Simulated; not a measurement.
Molecular dynamics of CH8GeOSi (part 1 of 2)

CH8GeOSi, SMILES CO[SiH2][GeH3], computed with RKS BLYP/6-31G*.

The geometry comes from this level: PBE0-D4/def2-TZVP. Figures and captions count atoms from 1; the log counts them from 0 in places.

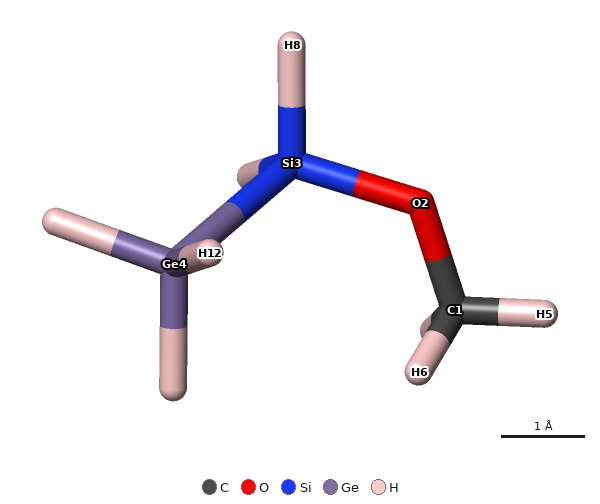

**Figure 1.** The input geometry (stick view, seen at a tilt; atoms are numbered from 1 in the order of the input). Sticks mark near contacts.

Input
```yaml
crystal:
  periodic: [false, false, false]
  atoms:
    - {symbol: C, position_ang: [0.847898, 1.795811, -0.211105]}
    - {symbol: O, position_ang: [1.153430, 0.729149, 0.656091]}
    - {symbol: Si, position_ang: [0.037900, -0.385584, 1.126474]}
    - {symbol: Ge, position_ang: [-0.823277, -1.644955, -0.710925]}
    - {symbol: H, position_ang: [1.741162, 2.412594, -0.320388]}
    - {symbol: H, position_ang: [0.551321, 1.436446, -1.203539]}
    - {symbol: H, position_ang: [0.040099, 2.420562, 0.187722]}
    - {symbol: H, position_ang: [0.732796, -1.278911, 2.084774]}
    - {symbol: H, position_ang: [-1.108738, 0.282231, 1.811093]}
    - {symbol: H, position_ang: [-1.549999, -0.745587, -1.727987]}
    - {symbol: H, position_ang: [-1.839204, -2.682738, -0.200258]}
    - {symbol: H, position_ang: [0.293612, -2.394115, -1.457853]}
basis:
  gaussian: {orbitals: "6-31G*"}
hamiltonian: {xc: {name: BLYP}}
md: {timestep: 0.5 fs, n_steps: 50, ensemble: nvt_nose_hoover, temperature: 500, initial_velocities: maxwell_boltzmann, seed: 325}
```

Run on 4 threads of Arm Neoverse V1, 23 GiB of memory available, shared host.

Run as:
```bash
dft run in.yaml --threads 4 --pin off --events-out ev --progress --plain --max-ram 10444MiB
```

Log
```
Functional definition: BLYP
  name "BLYP"
  cite "Becke, Phys. Rev. A 38, 3098 (1988) doi:10.1103/PhysRevA.38.3098"
  cite "Lee, Yang & Parr, Phys. Rev. B 37, 785 (1988) doi:10.1103/PhysRevB.37.785"
  parameter beta = 0.0042
  parameter a = 0.04918
  parameter b = 0.132
  parameter c = 0.2533
  parameter d = 0.349
  exchange = b88_x(beta = beta)
  correlation = lyp_c(a = a, b = b, c = c, d = d)
1231 factors; their error is unknown
mean field evaluation 1: about -67596.0662 eV, gradient 5.7e1 eV
mean field evaluation 2: about -67566.2827 eV, gradient 1.3e2 eV
mean field evaluation 4: about -67602.3280 eV, gradient 9.2e0 eV
mean field evaluation 8: about -67602.4175 eV, gradient 2.0e-1 eV
mean field evaluation 16: about -67602.4176 eV, gradient 3.0e-5 eV
mean field -67602.41759387 eV, -2484.3430240103 hartree, gradient 3.0e-5 eV, S^2 0.000000; 0 other end points of the search recorded, 0 dependent functions left out
the calculation of the forces begins
reference -67602.41796373 eV, -2484.3430376025 hartree; 34, 34 occupied and 66, 66 virtual orbitals, 1231 factors
md step     0: t =     0.00 fs  T =   500.0 K  F+E_penalty+E_count = -67602.41759387 eV  E_kin = 0.646300 eV  conserved = -67601.77129387 eV  (26 SCF iters)
these checks for a lower state are left out or cut short: starts, cluster_reference, orbital_swaps, neighbouring_geometries, increment
1231 factors; their error is unknown
mean field -67602.40428217 eV, -2484.3425348143 hartree, gradient 1.4e-5 eV, S^2 0.000000; 0 other end points of the search recorded, 0 dependent functions left out
the calculation of the forces begins
reference -67602.40465239 eV, -2484.3425484196 hartree; 34, 34 occupied and 66, 66 virtual orbitals, 1231 factors
md step     1: t =     0.50 fs  T =   489.8 K  F+E_penalty+E_count = -67602.40428217 eV  E_kin = 0.633158 eV  conserved = -67601.77112430 eV  (28 SCF iters)
[... from here on the SCF iterations and repeated set-up lines of each step are left out, up to the last step ...]
md step     2: t =     1.00 fs  T =   469.1 K  F+E_penalty+E_count = -67602.37717001 eV  E_kin = 0.606319 eV  conserved = -67601.77085179 eV  (28 SCF iters)
md step     3: t =     1.50 fs  T =   440.9 K  F+E_penalty+E_count = -67602.34044346 eV  E_kin = 0.569900 eV  conserved = -67601.77054682 eV  (29 SCF iters)
md step     4: t =     2.00 fs  T =   408.9 K  F+E_penalty+E_count = -67602.29884162 eV  E_kin = 0.528577 eV  conserved = -67601.77027385 eV  (30 SCF iters)
md step     5: t =     2.50 fs  T =   376.4 K  F+E_penalty+E_count = -67602.25665124 eV  E_kin = 0.486596 eV  conserved = -67601.77007400 eV  (29 SCF iters)
md step     6: t =     3.00 fs  T =   345.9 K  F+E_penalty+E_count = -67602.21706915 eV  E_kin = 0.447150 eV  conserved = -67601.76995337 eV  (29 SCF iters)
md step     7: t =     3.50 fs  T =   318.9 K  F+E_penalty+E_count = -67602.18207289 eV  E_kin = 0.412234 eV  conserved = -67601.76989296 eV  (29 SCF iters)
md step     8: t =     4.00 fs  T =   296.2 K  F+E_penalty+E_count = -67602.15269168 eV  E_kin = 0.382909 eV  conserved = -67601.76986302 eV  (29 SCF iters)
md step     9: t =     4.50 fs  T =   278.3 K  F+E_penalty+E_count = -67602.12944149 eV  E_kin = 0.359711 eV  conserved = -67601.76984198 eV  (29 SCF iters)
md step    10: t =     5.00 fs  T =   265.4 K  F+E_penalty+E_count = -67602.11266582 eV  E_kin = 0.342993 eV  conserved = -67601.76982187 eV  (29 SCF iters)
md step    11: t =     5.50 fs  T =   257.7 K  F+E_penalty+E_count = -67602.10265950 eV  E_kin = 0.333044 eV  conserved = -67601.76980896 eV  (30 SCF iters)
md step    12: t =     6.00 fs  T =   255.3 K  F+E_penalty+E_count = -67602.09957496 eV  E_kin = 0.330002 eV  conserved = -67601.76981845 eV  (30 SCF iters)
md step    13: t =     6.50 fs  T =   258.1 K  F+E_penalty+E_count = -67602.10320038 eV  E_kin = 0.333640 eV  conserved = -67601.76986526 eV  (30 SCF iters)
md step    14: t =     7.00 fs  T =   265.5 K  F+E_penalty+E_count = -67602.11273204 eV  E_kin = 0.343146 eV  conserved = -67601.76996009 eV  (30 SCF iters)
md step    15: t =     7.50 fs  T =   276.2 K  F+E_penalty+E_count = -67602.12663043 eV  E_kin = 0.356981 eV  conserved = -67601.77010281 eV  (30 SCF iters)
md step    16: t =     8.00 fs  T =   288.5 K  F+E_penalty+E_count = -67602.14263313 eV  E_kin = 0.372897 eV  conserved = -67601.77028088 eV  (30 SCF iters)
md step    17: t =     8.50 fs  T =   300.3 K  F+E_penalty+E_count = -67602.15795423 eV  E_kin = 0.388131 eV  conserved = -67601.77047132 eV  (28 SCF iters)
md step    18: t =     9.00 fs  T =   309.3 K  F+E_penalty+E_count = -67602.16966009 eV  E_kin = 0.399783 eV  conserved = -67601.77064043 eV  (30 SCF iters)
md step    19: t =     9.50 fs  T =   313.6 K  F+E_penalty+E_count = -67602.17519015 eV  E_kin = 0.405326 eV  conserved = -67601.77075219 eV  (30 SCF iters)
md step    20: t =    10.00 fs  T =   311.9 K  F+E_penalty+E_count = -67602.17292801 eV  E_kin = 0.403177 eV  conserved = -67601.77077279 eV  (30 SCF iters)
md step    21: t =    10.50 fs  T =   304.2 K  F+E_penalty+E_count = -67602.16271044 eV  E_kin = 0.393189 eV  conserved = -67601.77068201 eV  (30 SCF iters)
md step    22: t =    11.00 fs  T =   291.6 K  F+E_penalty+E_count = -67602.14611506 eV  E_kin = 0.376933 eV  conserved = -67601.77048405 eV  (30 SCF iters)
md step    23: t =    11.50 fs  T =   276.7 K  F+E_penalty+E_count = -67602.12636933 eV  E_kin = 0.357601 eV  conserved = -67601.77021308 eV  (30 SCF iters)
md step    24: t =    12.00 fs  T =   262.6 K  F+E_penalty+E_count = -67602.10778457 eV  E_kin = 0.339439 eV  conserved = -67601.76993450 eV  (29 SCF iters)
md step    25: t =    12.50 fs  T =   252.8 K  F+E_penalty+E_count = -67602.09473523 eV  E_kin = 0.326740 eV  conserved = -67601.76972934 eV  (29 SCF iters)
md step    26: t =    13.00 fs  T =   249.6 K  F+E_penalty+E_count = -67602.09041033 eV  E_kin = 0.322626 eV  conserved = -67601.76966796 eV  (30 SCF iters)
md step    27: t =    13.50 fs  T =   253.8 K  F+E_penalty+E_count = -67602.09573782 eV  E_kin = 0.327997 eV  conserved = -67601.76978191 eV  (30 SCF iters)
md step    28: t =    14.00 fs  T =   263.9 K  F+E_penalty+E_count = -67602.10891810 eV  E_kin = 0.341087 eV  conserved = -67601.77004407 eV  (30 SCF iters)
md step    29: t =    14.50 fs  T =   276.8 K  F+E_penalty+E_count = -67602.12583100 eV  E_kin = 0.357853 eV  conserved = -67601.77037763 eV  (30 SCF iters)
md step    30: t =    15.00 fs  T =   288.7 K  F+E_penalty+E_count = -67602.14120488 eV  E_kin = 0.373123 eV  conserved = -67601.77068478 eV  (30 SCF iters)
md step    31: t =    15.50 fs  T =   295.6 K  F+E_penalty+E_count = -67602.15011363 eV  E_kin = 0.382052 eV  conserved = -67601.77088395 eV  (30 SCF iters)
md step    32: t =    16.00 fs  T =   295.0 K  F+E_penalty+E_count = -67602.14925229 eV  E_kin = 0.381370 eV  conserved = -67601.77093346 eV  (31 SCF iters)
md step    33: t =    16.50 fs  T =   286.3 K  F+E_penalty+E_count = -67602.13761427 eV  E_kin = 0.370062 eV  conserved = -67601.77083657 eV  (31 SCF iters)
md step    34: t =    17.00 fs  T =   270.3 K  F+E_penalty+E_count = -67602.11648368 eV  E_kin = 0.349370 eV  conserved = -67601.77063013 eV  (30 SCF iters)
md step    35: t =    17.50 fs  T =   249.3 K  F+E_penalty+E_count = -67602.08889969 eV  E_kin = 0.322275 eV  conserved = -67601.77036462 eV  (30 SCF iters)
md step    36: t =    18.00 fs  T =   226.5 K  F+E_penalty+E_count = -67602.05886215 eV  E_kin = 0.292719 eV  conserved = -67601.77009548 eV  (28 SCF iters)
md step    37: t =    18.50 fs  T =   204.8 K  F+E_penalty+E_count = -67602.03049287 eV  E_kin = 0.264781 eV  conserved = -67601.76986546 eV  (30 SCF iters)
md step    38: t =    19.00 fs  T =   187.2 K  F+E_penalty+E_count = -67602.00734328 eV  E_kin = 0.241982 eV  conserved = -67601.76970496 eV  (31 SCF iters)
md step    39: t =    19.50 fs  T =   175.5 K  F+E_penalty+E_count = -67601.99191518 eV  E_kin = 0.226815 eV  conserved = -67601.76962698 eV  (30 SCF iters)
md step    40: t =    20.00 fs  T =   170.6 K  F+E_penalty+E_count = -67601.98543672 eV  E_kin = 0.220516 eV  conserved = -67601.76962964 eV  (30 SCF iters)
md step    41: t =    20.50 fs  T =   172.6 K  F+E_penalty+E_count = -67601.98787248 eV  E_kin = 0.223070 eV  conserved = -67601.76970061 eV  (30 SCF iters)
md step    42: t =    21.00 fs  T =   180.6 K  F+E_penalty+E_count = -67601.99811779 eV  E_kin = 0.233398 eV  conserved = -67601.76981860 eV  (31 SCF iters)
md step    43: t =    21.50 fs  T =   193.2 K  F+E_penalty+E_count = -67602.01432754 eV  E_kin = 0.249689 eV  conserved = -67601.76995883 eV  (30 SCF iters)
md step    44: t =    22.00 fs  T =   208.7 K  F+E_penalty+E_count = -67602.03431503 eV  E_kin = 0.269787 eV  conserved = -67601.77009471 eV  (31 SCF iters)
md step    45: t =    22.50 fs  T =   225.6 K  F+E_penalty+E_count = -67602.05596837 eV  E_kin = 0.291606 eV  conserved = -67601.77020356 eV  (30 SCF iters)
md step    46: t =    23.00 fs  T =   242.5 K  F+E_penalty+E_count = -67602.07759895 eV  E_kin = 0.313468 eV  conserved = -67601.77027604 eV  (31 SCF iters)
md step    47: t =    23.50 fs  T =   258.6 K  F+E_penalty+E_count = -67602.09809627 eV  E_kin = 0.334256 eV  conserved = -67601.77031972 eV  (31 SCF iters)
md step    48: t =    24.00 fs  T =   273.3 K  F+E_penalty+E_count = -67602.11679943 eV  E_kin = 0.353282 eV  conserved = -67601.77036086 eV  (30 SCF iters)
md step    49: t =    24.50 fs  T =   286.2 K  F+E_penalty+E_count = -67602.13310516 eV  E_kin = 0.369911 eV  conserved = -67601.77042857 eV  (30 SCF iters)
these checks for a lower state are left out or cut short: starts, cluster_reference, orbital_swaps, neighbouring_geometries, increment
1231 factors; their error is unknown
mean field -67602.14604992 eV, -2484.3330449540 hartree, gradient 2.4e-5 eV, S^2 0.000000; 0 other end points of the search recorded, 0 dependent functions left out
the calculation of the forces begins
reference -67602.14642438 eV, -2484.3330587155 hartree; 34, 34 occupied and 66, 66 virtual orbitals, 1231 factors
1231 factors; their error is unknown
mean field evaluation 416: about -67602.1460 eV, gradient 1.9e-1 eV
mean field -67602.14604992 eV, -2484.3330449541 hartree, gradient 2.4e-5 eV, S^2 0.000000; 1 other end points of the search recorded, 0 dependent functions left out
the calculation of the forces begins
reference -67602.14642438 eV, -2484.3330587155 hartree; 34, 34 occupied and 66, 66 virtual orbitals, 1231 factors
md step    50: t =    25.00 fs  T =   296.4 K  F+E_penalty+E_count = -67602.14604992 eV  E_kin = 0.383171 eV  conserved = -67601.77052927 eV  (29 SCF iters)
```

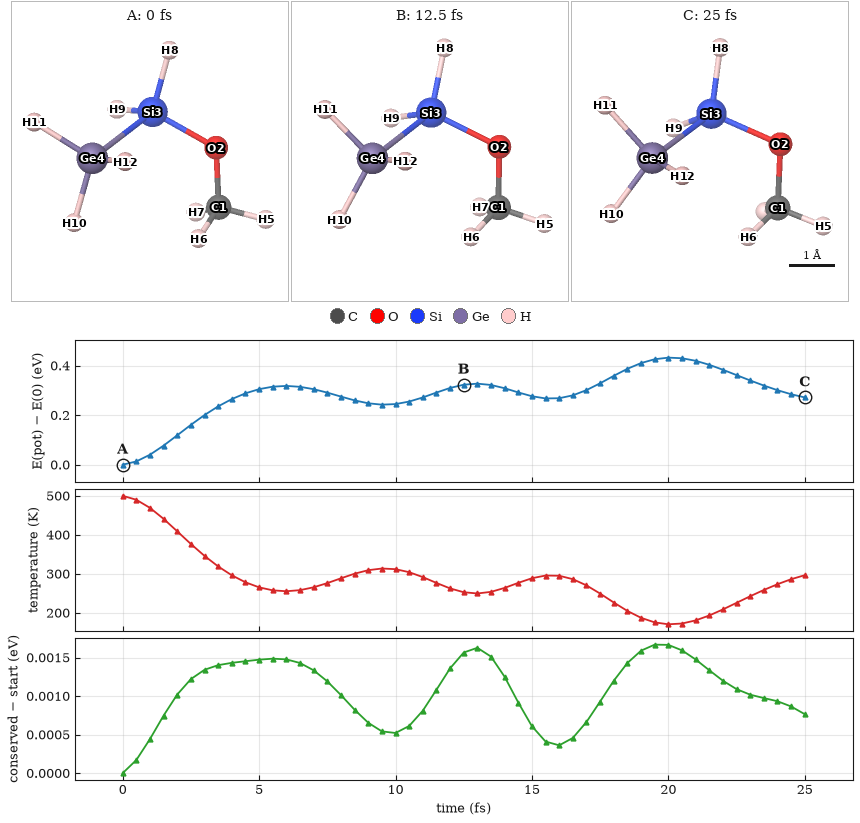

**Figure 2.** Frames of the molecular dynamics (ball-and-stick, seen at a tilt) above the curves, on which the letters mark them. The trajectory kept here has 51 frames over 25 fs. The temperature starts at 500 K, ranges from 171 to 500 K and averages 242 K over the second half. The potential energy ends 0.272 eV above its first value. The conserved quantity stays within 0.0017 eV. After an unweighted best fit of the last frame on the first, the root-mean-square displacement is 0.29 Å.
